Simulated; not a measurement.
# Bands by layer and vacuum level of monolayer GeS, strain +1 %, part 3 of 3

How far below the vacuum do the levels of monolayer GeS, strain +1 % lie, and where along the normal do they sit?

DFT, PBEsol, plane-wave PAW, scalar-relativistic; PAW set soft_1.

So far, gap on the k-mesh (eV): step 2 (the crystal that the slab is cut from) 1.05.

## Step 4: Bands by layer (continued)

Maxima picked by a test of local sharpness, so broad peaks and shoulders can be missing; peaks within 0.45 eV of a curve's cut are left out. Valence peaks, by row:

```
photon energy (eV)  binding energy (eV)  height (% of the maximum within 13 eV)  main shell  its share (%)
              21.2                 7.78                                   28.75        S 3p          91.79
              21.2                 5.83                                    7.19        S 3p          86.76
              21.2                 3.53                                   95.91        S 3p          76.55
              21.2                 2.38                                     100        S 3p          83.93
              21.2               0.8802                                   74.45        S 3p          73.34
               150                24.08                                    4563       Ge 3d          99.99
               150                12.38                                   73.81        S 3s          81.63
               150                 7.78                                   61.56        S 3p          45.64
               150                 5.93                                    17.3        S 3p          38.23
               150                 3.53                                   91.48        S 3p          85.44
               150                 2.38                                     100        S 3p          89.35
               150               0.8802                                   75.43        S 3p          77.07
               900                24.08                                    2387       Ge 3d          99.98
               900                12.38                                     100        S 3s          83.99
               900                 7.78                                   75.89       Ge 4s          65.02
               900                 3.53                                    66.4        S 3p          60.89
               900                 2.43                                    65.7        S 3p          69.86
               900               0.8802                                   66.52        S 3p          45.21
              1487                24.08                                    1338       Ge 3d          99.96
              1487                12.38                                     100        S 3s          85.13
              1487                 7.78                                   79.41       Ge 4s          73.55
              1487                 3.58                                   52.95        S 3p          50.65
              1487                 2.43                                   50.12        S 3p          61.11
              1487               0.8802                                   59.33       Ge 4s          36.84
              9252                24.08                                   86.14       Ge 3d          99.63
              9252                12.38                                   77.77        S 3s          84.22
              9252                 7.78                                     100       Ge 4s          91.13
              9252                 3.63                                   22.38       Ge 4s          38.15
              9252                 2.48                                   17.65       Ge 4p          33.18
              9252               0.8802                                   45.37       Ge 4s          75.16
```

From the valence-band maximum. Planar mean, electrostatic potential against z:

```
z (Å)  planar mean, electrostatic potential (eV)
    0                                       5.03
    2                                       5.03
    4                                       5.02
    6                                       4.64
    8                                      -7.49
   10                                      -8.40
   12                                       4.88
   14                                       5.03
   16                                       5.03
```

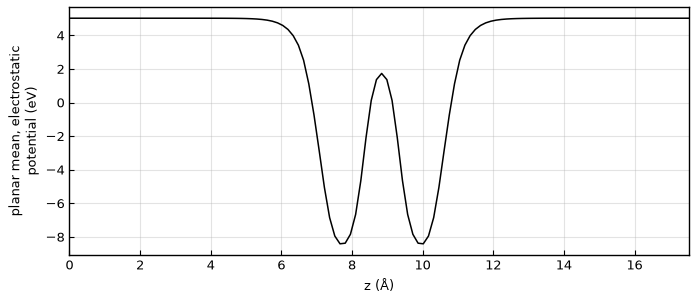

Planar mean, electrostatic potential against z.

The intensity has structure finer than the step of the table below, so its rows give means over 2.5 eV, whole bins alone (the curve runs from -26.0 to 1.39 eV). Peaks (eV: height): Ge K-beta valence -12.71: 30.6, -3.11: 100.0; Ge K-beta valence, E along x -12.61: 33.5, -3.31: 106; Ge K-beta valence, E along y -12.81: 29.5, -3.11: 99.1; Ge K-beta valence, E along z -12.71: 28.9, -0.91: 119; Ge L3-N1 -7.71: 100.0, -0.81: 42.4.

Shapes are the site's partial DOS without matrix elements, which overweights lines from ligand s bands. Table of intensity by emission energy less the core level's binding energy, zero at the valence-band maximum; means over each step; 7 of 10 lines; values in % of the unpolarised maximum:

```
emission energy less the core level's binding energy (eV)  Ge K-beta valence  Ge K-beta valence, E along x  Ge K-beta valence, E along y  Ge K-beta valence, E along z  Ge L3-N1  S K-beta  S K-beta, E along x
                                                    -22.5               1.10                          1.10                          1.10                          1.11     0.374     0.261                0.259
                                                    -20.0               1.69                          1.68                          1.67                          1.71     0.593     0.229                0.228
                                                    -17.5               3.33                          3.32                          3.28                          3.38      1.21     0.331                0.328
                                                    -15.0               11.7                          11.6                          11.5                          12.1      6.77     0.797                0.740
                                                    -12.5               26.5                          28.8                          25.4                          25.2      14.6      1.82                 1.74
                                                    -10.0               12.3                          13.4                          12.2                          11.5      13.7      3.28                 3.58
                                                     -7.5               18.0                          18.9                          19.4                          15.6      72.8      20.4                 22.0
                                                     -5.0               55.5                          61.8                          58.6                          46.2      22.8      35.6                 37.9
                                                     -2.5               94.2                          88.5                          94.8                          99.2      18.7      90.2                 87.7
                                                      0.0               54.6                          27.3                          53.9                          82.6      24.4      39.5                 31.8
```

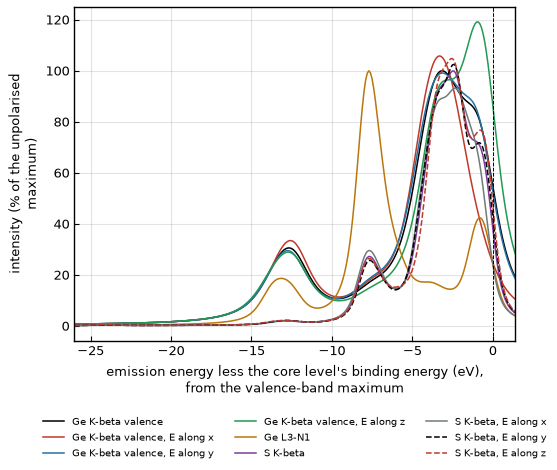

Intensity against emission energy less the core level's binding energy.

Window up to 5.3 eV. Shell moments, by row:

```
element  shell  occupied states an atom  centre of occupied part (eV)  rms width of occupied part (eV)  centre up to the window's top (eV)  rms width up to the window's top (eV)
     Ge     4s                    1.848                        -6.491                            3.678                              -5.954                                  4.225
     Ge     4p                    1.935                        -4.364                            4.061                              0.5936                                  4.615
     Ge     3d                    9.998                        -24.06                           0.5853                              -24.06                                 0.6746
      S     3s                    1.719                        -11.52                            2.931                              -9.743                                   5.51
      S     3p                    4.407                        -3.169                            2.394                              -1.744                                   3.55
```

Shapes are the site's partial DOS without matrix elements, which overweights lines from ligand s bands. Emission peaks, by row:

```
                        line  energy (eV)  height (%)
           Ge K-beta valence       -12.68       30.59
           Ge K-beta valence        -3.13         100
Ge K-beta valence, E along x       -12.58       33.46
Ge K-beta valence, E along x        -3.33       105.8
Ge K-beta valence, E along y       -12.78       29.53
Ge K-beta valence, E along y        -3.13       99.12
Ge K-beta valence, E along z       -12.73       28.94
Ge K-beta valence, E along z      -0.9302       119.2
                    Ge L3-N1       -13.13       18.65
                    Ge L3-N1        -7.68         100
                    Ge L3-N1      -0.7802       42.42
                    S K-beta        -7.68       27.27
                    S K-beta        -2.48         100
         S K-beta, E along x        -7.68        29.6
         S K-beta, E along x        -2.33       93.19
         S K-beta, E along y        -7.63       25.75
         S K-beta, E along y        -2.43       102.6
         S K-beta, E along y      -0.8302       71.84
         S K-beta, E along z        -7.68       26.48
         S K-beta, E along z        -2.53       104.9
         S K-beta, E along z      -0.7802       76.77
                      S L2,3       -12.43         100
                      S L2,3        -7.38       11.86
```

The broadened DOS, unweighted empty DOS by E, zero at the valence-band maximum; read off at these points:

```
E (eV)  broadened DOS, unweighted empty DOS (states/eV/cell)
 -0.96                                                     0
 -0.66                                                     0
 -0.26                                                     0
  0.04                                                     0
  0.34                                                     0
  0.64                                                1.3e-5
  1.04                                               0.00550
  1.34                                                0.0830
  1.64                                                 0.455
  2.04                                                  1.75
  2.34                                                  2.61
  2.64                                                  3.53
  2.74                                                  3.58
  3.04                                                  2.97
  3.34                                                  3.25
  3.64                                                  3.71
  3.94                                                  3.55
  4.34                                                  3.09
  4.64                                                  3.28
```

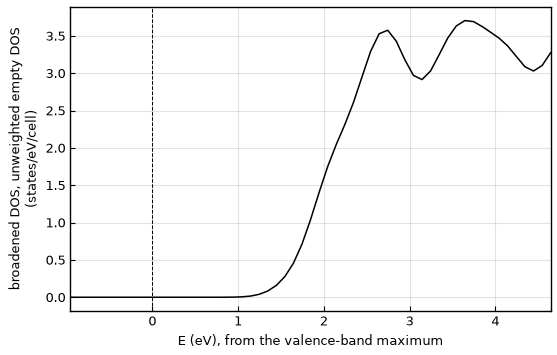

Broadened DOS, unweighted empty DOS against E.

The spectra weight each projected shell by its atomic cross section (Dirac–Hartree–Slater) and angular factor, for unpolarised light with the analyser at 54.7° from the beam. Broadening, on top of any smearing of the DOS itself: a Gaussian of 0.45 eV and a Lorentzian of 0.05 eV plus 0.03 times the binding energy (full widths), Fermi edge at 77 K. Each atom is damped by exp[−depth/(λ cos θ)], θ = 45° from the normal, λ from the universal curve. Curves are cut 10 eV under the photon energy, above any shell that the free atom's threshold puts out of reach, or at the lower edge of the window: 11.2 eV at 21.2 eV, 26 eV at 150 eV, 26 eV at 900 eV, 26 eV at 1486.7 eV and 26 eV at 9251.7 eV. Dipole terms alone, which is rough above 3 keV; no background, satellites or final-state effects.

How the area divides among the shells (%):

```
shell  21.2 eV  150 eV  900 eV  1486.7 eV  9251.7 eV
Ge 4s      0.1     0.8     3.0        5.8       41.7
Ge 4p     20.2     0.4     1.8        2.9        6.3
Ge 3d      0.0    92.5    86.6       79.4       23.6
 S 3s      0.0     1.7     4.3        7.1       25.2
 S 3p     79.8     4.7     4.3        4.7        3.2
```

Cross sections used, in Mb an electron:

```
shell  21.2 eV  150 eV  900 eV  1486.7 eV  9251.7 eV
Ge 4s   0.0022   0.028  0.0018     7.4e-4     1.6e-5
Ge 4p     0.73   0.012  0.0011     3.6e-4     2.3e-6
Ge 3d        -    0.63   0.010     0.0019     1.7e-6
 S 3s        -   0.067  0.0028     9.8e-4     1.0e-5
 S 3p      1.1   0.071  0.0011     2.5e-4     5.0e-7
```

Regions along c: top from 10.0 to 14.1 Å, middle from 8.2 to 9.4 Å. The top region's edge passes close to a layer, so the weights are only a guide.

States with weight above 0.08 nearest the zero at X of the zone, within the window kept, -7.1 to 4.1 eV (levels that the program groups as degenerate share a row):

```
E (eV)  weight, total  weight, top  weight, middle
 -3.19           2.00         0.42            0.57
 -2.22           2.00         0.44            0.47
 -0.93           2.00         0.56            0.38
  1.92           2.00         0.54            0.27
  2.74           2.00         0.50            0.30
  3.95           2.00         0.61            0.28
```

States with weight above 0.08 nearest the zero at Γ of the zone, within the window kept, -7.1 to 4.1 eV (levels that the program groups as degenerate share a row):

```
E (eV)  weight, total  weight, top  weight, middle
 -4.87           1.00         0.28            0.18
 -4.14           1.00         0.31            0.21
 -3.56           1.00         0.19            0.26
 -3.04           1.00         0.17            0.23
 -1.57           1.00         0.23            0.10
 -1.57           1.00         0.27            0.09
 -0.04           1.00         0.34            0.21
  1.90           1.00         0.33            0.14
  2.78           1.00         0.19            0.25
  3.55           1.00         0.24            0.17
```

States with weight above 0.08 nearest the zero at Y of the zone, within the window kept, -7.1 to 4.1 eV (levels that the program groups as degenerate share a row):

```
E (eV)  weight, total  weight, top  weight, middle
 -2.54           2.00         0.59            0.56
 -2.06           2.00         0.38            0.36
 -0.35           2.00         0.43            0.46
  2.27           2.00         0.56            0.23
  3.61           2.00         0.50            0.29
  3.83           2.00         0.62            0.28
```

States with weight above 0.08 nearest the zero at S of the zone, within the window kept, -7.1 to 4.1 eV (levels that the program groups as degenerate share a row):

```
E (eV)  weight, total  weight, top  weight, middle
 -4.44           2.00         0.42            0.46
 -3.66           2.00         0.50            0.34
 -1.23           2.00         0.67            0.36
  3.66           2.00         0.59            0.43
```

The largest force component on a free atom is 0.019 eV/Å, so the atoms are at rest for these settings too.

## Step 5: Summary of results

- ionisation potential: 5.03 eV
- electron affinity (Kohn–Sham): 3.46 eV

The valence top of monolayer GeS, strain +1 % lies 5.03 eV below the vacuum and the lowest empty level 3.46 eV. The gap on the path is indirect, from a point between Γ and Y to a point between X and Γ. The scalar-relativistic gap is 0.51 eV wider than in the crystal as given, the usual direction, since the bands that disperse along the stacking narrow in few sheets; relaxation of the sheet may add to it. At 21.2 eV the valence spectrum has its highest listed peaks within 10.8 eV at 0.9 eV (S 3p), 2.4 eV (S 3p), 3.5 eV (S 3p) and 7.8 eV (S 3p). At 1486.7 eV the valence spectrum has its highest listed peaks within 13 eV at 0.9 eV (mixed, Ge 4s leading), 2.4 eV (S 3p), 3.6 eV (S 3p), 7.8 eV (Ge 4s) and 12.4 eV (S 3s), and the deeper Ge 3d line at 24.1 eV is higher still (without the spin–orbit splitting that a measurement shows). The shell named is the one with most of the intensity, cross sections included, not always the one with most states there. In the main run, from 1486.7 eV towards hard X-rays the Ge 4s share grows by 36 points, as its cross section falls more slowly with photon energy than those of the shells it gains on. The strain counts from the parent's lattice, not from this functional's own. Where the k-mesh misses a band edge that the path finds, ionisation potential and affinity are moved to the path's edges (step: bands). Semilocal functionals put filled localised shells such as Ge 3d too near the top of the filled states. The affinity uses the Kohn–Sham gap, which is too small, so the true affinity is lower and the true ionisation potential usually higher.

Run times and hardware (GeS, cutoff 420 eV), all on 4 threads of Intel Xeon 6975P-C (Granite Rapids), shared host:

| run | level | atoms | k-mesh | dense mesh | wall time |
| --- | --- | --- | --- | --- | --- |
| SCF and DOS | PBEsol | 8 | 4×8×6 | 4×12×10 | 9.6 s |
| relaxation of atoms | PBEsol+D3(BJ) | 4 | 6×6×1 | – | 4.8 s |
| SCF, states at listed k-points and DOS | PBEsol | 4 | 8×6×1 | – | 6.3 s |

[Logs are printed without paths, hosts, clocks, repeated set-up lines and the standing remarks that a program may print on its own settings, such as how far it seeks lower states.]

[Hosts, paths, dates, database ids (printed as entryN), source tags and the programs' standing remarks are cut or masked in the printed files.]

[Maps of the electrostatic potential energy from the program leave out the sawtooth potential of an applied field or a dipole correction, so their vacuum need not be flat; work functions include it.]
